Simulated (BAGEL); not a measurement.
# C7H8 (toluene) at B3LYP/6-31G(d) (density fitting with cc-pvqz-jkfit, spherical functions)

Aim: the energy change on altering one bond length of C7H8 (toluene) at B3LYP/6-31G* (density fitting with cc-pvqz-jkfit, spherical functions), from 2 runs. 

The calculation is run with BAGEL 1.2.2.

**Measured values to compare with.**

NIST CCCBDB quotes, for the gas: dipole moment 0.33 D.

How close the calculation comes is told below.

### Step 1. The system as given

C7H8 has 15 atoms, charge 0, and is taken as a singlet. As SMILES, `Cc1ccccc1`. Geometry: relaxed at PBE0-D4/def2-TZVP.

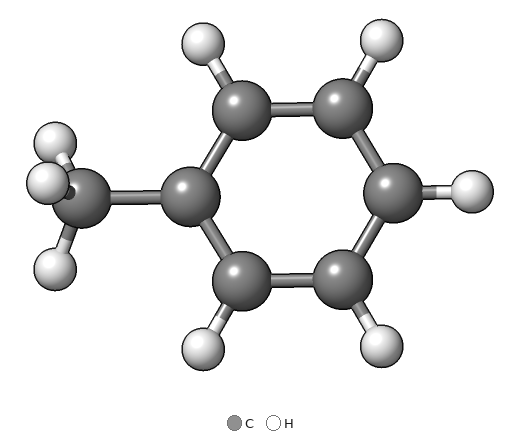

Viewed from a chosen angle; carbon grey, hydrogen white.

### Step 2. The energy at B3LYP/6-31G(d) (density fitting with cc-pvqz-jkfit, spherical functions)

Input file calc.json:

```json
{ "bagel": [

{
  "title": "molecule",
  "basis": "6-31gs.json",
  "df_basis": "cc-pvqz-jkfit",
  "angstrom": "true",
  "geometry": [
    { "atom": "C", "xyz": [   -0.457970,   -0.224990,    2.156180 ] },
    { "atom": "C", "xyz": [   -0.161380,   -0.081260,    0.694530 ] },
    { "atom": "C", "xyz": [    0.613210,   -1.024790,    0.026050 ] },
    { "atom": "C", "xyz": [    0.913760,   -0.878850,   -1.319550 ] },
    { "atom": "C", "xyz": [    0.440750,    0.217790,   -2.024210 ] },
    { "atom": "C", "xyz": [   -0.335760,    1.163480,   -1.371560 ] },
    { "atom": "C", "xyz": [   -0.633070,    1.012320,   -0.025970 ] },
    { "atom": "H", "xyz": [   -0.475390,   -1.273890,    2.457720 ] },
    { "atom": "H", "xyz": [    0.304550,    0.276480,    2.760520 ] },
    { "atom": "H", "xyz": [   -1.421240,    0.219820,    2.412760 ] },
    { "atom": "H", "xyz": [    0.984260,   -1.888440,    0.568920 ] },
    { "atom": "H", "xyz": [    1.517110,   -1.627560,   -1.820660 ] },
    { "atom": "H", "xyz": [    0.671940,    0.332420,   -3.076920 ] },
    { "atom": "H", "xyz": [   -0.715780,    2.022180,   -1.913700 ] },
    { "atom": "H", "xyz": [   -1.244980,    1.755280,    0.475910 ] }
  ]
},
{ "title": "ks", "xc_func": "b3lyp" },
{ "title": "print", "file": "orbitals.molden", "orbitals": "true" }

]}
```

The basis set 6-31G* is read from a file made from the Basis Set Exchange's data (not shown).

On the command line:

```console
$ BAGEL_NUM_THREADS=1 BAGEL calc.json > calc.out
```

What it wrote:

```text
* using 1 threads per process

  ===============================================================
  ===============================================================

  *** Geometry ***

  { "atom" : "C", "xyz" : [     -0.865438,     -0.425169,      4.074590 ] },
  { "atom" : "C", "xyz" : [     -0.304964,     -0.153559,      1.312471 ] },
  { "atom" : "C", "xyz" : [      1.158799,     -1.936572,      0.049227 ] },
  { "atom" : "C", "xyz" : [      1.726756,     -1.660786,     -2.493588 ] },
  { "atom" : "C", "xyz" : [      0.832897,      0.411563,     -3.825203 ] },
  { "atom" : "C", "xyz" : [     -0.634494,      2.198659,     -2.591873 ] },
  { "atom" : "C", "xyz" : [     -1.196329,      1.913008,     -0.049076 ] },
  { "atom" : "H", "xyz" : [     -0.898357,     -2.407303,      4.644418 ] },
  { "atom" : "H", "xyz" : [      0.575516,      0.522471,      5.216627 ] },
  { "atom" : "H", "xyz" : [     -2.685754,      0.415400,      4.559456 ] },
  { "atom" : "H", "xyz" : [      1.859982,     -3.568634,      1.075103 ] },
  { "atom" : "H", "xyz" : [      2.866922,     -3.075643,     -3.440549 ] },
  { "atom" : "H", "xyz" : [      1.269783,      0.628183,     -5.814536 ] },
  { "atom" : "H", "xyz" : [     -1.352628,      3.821366,     -3.616369 ] },
  { "atom" : "H", "xyz" : [     -2.352671,      3.316998,      0.899340 ] },

  Number of auxiliary basis functions:     1150

  Since a DF basis is specified, we compute 2- and 3-index integrals:
    o Being stored without compression. Storage requirement is 0.120 GB

  Number of basis functions:      114
  Number of electrons      :       50

    * METHOD: MOLECULE                             3.68

  *** Kohn-Sham DFT ***

    * Removing 32927 points whose weight is below 1.00e-10
    * Grid points: 190663

  === Nuclear Repulsion ===
   270.3618079966

       - DIIS with orbital gradients will be used.

  === KS iteration (b3lyp / 6-31gs.json) ===
      0       -211.52056646          0.15634417           1.72
      1       -170.82080568          0.12825803           1.48
      2       -163.85442194          0.17774861           1.48
      3       -244.23250265          0.11407720           1.51
      4       -240.55376733          0.13097405           1.49
      5       -270.25591941          0.03596218           1.56
      6       -265.68239973          0.06647501           1.49
      7       -262.91780462          0.07144913           1.48
      8       -271.51191521          0.00739610           1.46
      9       -271.54242817          0.00405167           1.49
     10       -271.55860220          0.00138684           1.48
     11       -271.56029339          0.00040327           1.46
     12       -271.56041267          0.00013157           1.46
     13       -271.56042413          0.00005283           1.48
     14       -271.56042646          0.00001812           1.47
     15       -271.56042670          0.00000762           1.46
     16       -271.56042675          0.00000307           1.51
     17       -271.56042675          0.00000158           1.48
     18       -271.56042676          0.00000034           1.49
     19       -271.56042676          0.00000013           1.47
     20       -271.56042676          0.00000009           1.46
     21       -271.56042676          0.00000002           1.49
     22       -271.56042676          0.00000001           1.46
     23       -271.56042676          0.00000000           1.46
    * SCF iteration converged.

    * Permanent dipole moment:
           (    0.013801,     0.004139,    -0.124583) a.u.

    * METHOD: KS                                  38.31

    * METHOD: PRINT                                0.02

  ===============================================================
```

It took 43 s on 1 thread of Intel Xeon Platinum 8259CL at 2.50GHz (Skylake/Cascade Lake), shared host; peak memory 1 GiB.

### Step 3. The distorted shape, same level

Input file dft.json:

```json
{ "bagel": [

{
  "title": "molecule",
  "basis": "6-31gs.json",
  "df_basis": "cc-pvqz-jkfit",
  "angstrom": true,
  "geometry": [
    { "atom": "C", "xyz": [       0.697947,      -0.758759,       1.848286 ] },
    { "atom": "C", "xyz": [       0.994537,      -0.615029,       0.386636 ] },
    { "atom": "C", "xyz": [       1.769127,      -1.558559,      -0.281844 ] },
    { "atom": "C", "xyz": [       2.069677,      -1.412619,      -1.627444 ] },
    { "atom": "C", "xyz": [       1.596667,      -0.315979,      -2.332104 ] },
    { "atom": "C", "xyz": [       0.820157,       0.629711,      -1.679454 ] },
    { "atom": "C", "xyz": [       0.522847,       0.478551,      -0.333864 ] },
    { "atom": "H", "xyz": [       0.680527,      -1.807659,       2.149826 ] },
    { "atom": "H", "xyz": [       1.460467,      -0.257289,       2.452626 ] },
    { "atom": "H", "xyz": [      -1.421240,       0.219820,       2.412760 ] },
    { "atom": "H", "xyz": [       2.140177,      -2.422209,       0.261026 ] },
    { "atom": "H", "xyz": [       2.673027,      -2.161329,      -2.128554 ] },
    { "atom": "H", "xyz": [       1.827857,      -0.201349,      -3.384814 ] },
    { "atom": "H", "xyz": [       0.440137,       1.488411,      -2.221594 ] },
    { "atom": "H", "xyz": [      -0.089063,       1.221511,       0.168016 ] }
  ]
},

{
  "title": "ks",
  "xc_func": "b3lyp"
},

{
  "title": "print",
  "file": "orbitals.molden",
  "orbitals": true
}

]}
```

The basis set 6-31G* is read from a file made from the Basis Set Exchange's data (not shown).

On the command line:

```console
$ BAGEL_NUM_THREADS=1 BAGEL dft.json > dft.out
```

What it wrote:

```text
* using 1 threads per process

  ===============================================================
  ===============================================================

  *** Geometry ***

  { "atom" : "C", "xyz" : [      1.318929,     -1.433847,      3.492754 ] },
  { "atom" : "C", "xyz" : [      1.879403,     -1.162236,      0.730636 ] },
  { "atom" : "C", "xyz" : [      3.343166,     -2.945250,     -0.532608 ] },
  { "atom" : "C", "xyz" : [      3.911123,     -2.669463,     -3.075423 ] },
  { "atom" : "C", "xyz" : [      3.017263,     -0.597114,     -4.407038 ] },
  { "atom" : "C", "xyz" : [      1.549872,      1.189981,     -3.173708 ] },
  { "atom" : "C", "xyz" : [      0.988038,      0.904330,     -0.630912 ] },
  { "atom" : "H", "xyz" : [      1.286010,     -3.415980,      4.062582 ] },
  { "atom" : "H", "xyz" : [      2.759883,     -0.486206,      4.634791 ] },
  { "atom" : "H", "xyz" : [     -2.685754,      0.415400,      4.559456 ] },
  { "atom" : "H", "xyz" : [      4.044348,     -4.577312,      0.493268 ] },
  { "atom" : "H", "xyz" : [      5.051289,     -4.084320,     -4.022384 ] },
  { "atom" : "H", "xyz" : [      3.454149,     -0.380494,     -6.396371 ] },
  { "atom" : "H", "xyz" : [      0.831738,      2.812689,     -4.198204 ] },
  { "atom" : "H", "xyz" : [     -0.168305,      2.308321,      0.317504 ] },

  Number of auxiliary basis functions:     1150

  Since a DF basis is specified, we compute 2- and 3-index integrals:
    o Being stored without compression. Storage requirement is 0.120 GB

  Number of basis functions:      114
  Number of electrons      :       50

    * METHOD: MOLECULE                             3.34

  *** Kohn-Sham DFT ***

    * Removing 31692 points whose weight is below 1.00e-10
    * Grid points: 191898

  === Nuclear Repulsion ===
   267.1198651580

       - DIIS with orbital gradients will be used.

  === KS iteration (b3lyp / 6-31gs.json) ===
      0       -212.08835150          0.15577544           2.05
      1       -173.19818607          0.12670045           1.50
      2       -165.67789501          0.17745859           1.50
      3       -244.97828012          0.11372676           1.51
      4       -241.06971796          0.12824428           1.51
      5       -267.60814868          0.05046357           1.49
      6       -270.23430979          0.03451848           1.49
      7       -269.65967377          0.03660228           1.69
      8       -271.32417817          0.00773780           1.71
      9       -271.33892977          0.00674912           1.64
     10       -271.36669312          0.00371286           1.51
     11       -271.38678353          0.00078904           1.50
     12       -271.38727566          0.00022217           1.54
     13       -271.38732645          0.00006073           1.49
     14       -271.38732875          0.00003072           1.48
     15       -271.38732962          0.00000899           1.48
     16       -271.38732957          0.00001027           1.49
     17       -271.38732969          0.00000157           2.03
     18       -271.38732969          0.00000063           1.78
     19       -271.38732969          0.00000031           1.49
     20       -271.38732969          0.00000012           1.50
     21       -271.38732969          0.00000004           1.97
     22       -271.38732969          0.00000001           1.54
     23       -271.38732969          0.00000002           1.73
     24       -271.38732969          0.00000000           1.65
    * SCF iteration converged.

    * Permanent dipole moment:
           (   -0.650020,     0.217734,     0.372328) a.u.

    * METHOD: KS                                  42.89

    * METHOD: PRINT                                0.06

  ===============================================================
```

It took 47 s on 1 thread of Intel Xeon Platinum 8259CL at 2.50GHz (Skylake/Cascade Lake), shared host; peak memory 1 GiB.

### Step 4. Results

At B3LYP/6-31G* (density fitting with cc-pvqz-jkfit, spherical functions):

| quantity | value |
| --- | --- |
| first shape: total energy | -271.56043 Eh |
| first shape: dipole moment | 0.32 D |
| first shape: HOMO energy | -6.42 eV |
| first shape: LUMO energy | 0.20 eV |
| first shape: HOMO–LUMO gap | 6.62 eV |
| distorted shape: total energy | -271.38733 Eh |
| distorted shape: dipole moment | 1.98 D |
| distorted shape: HOMO energy | -6.35 eV |
| distorted shape: LUMO energy | -2.92 eV |
| distorted shape: HOMO–LUMO gap | 3.42 eV |
| energy change with the C1–H10 bond stretched from 1.092 to 2.401 Å | 4.710 eV |

What this shows: One bond (distorted shape) is far stretched, which a spin-restricted single reference describes badly; a broken-symmetry solution may lie lower. With the C1–H10 bond stretched from 1.092 to 2.401 Å the energy rises by 4.71 eV (109 kcal/mol). The first shape isn't relaxed at this level, so the change isn't measured from a minimum. A restricted reference can't describe the breaking bond well at this length. Experiment gives 0.33 D for the dipole moment (NIST CCCBDB), so the computed value is 0.01 D (3 %) too low.
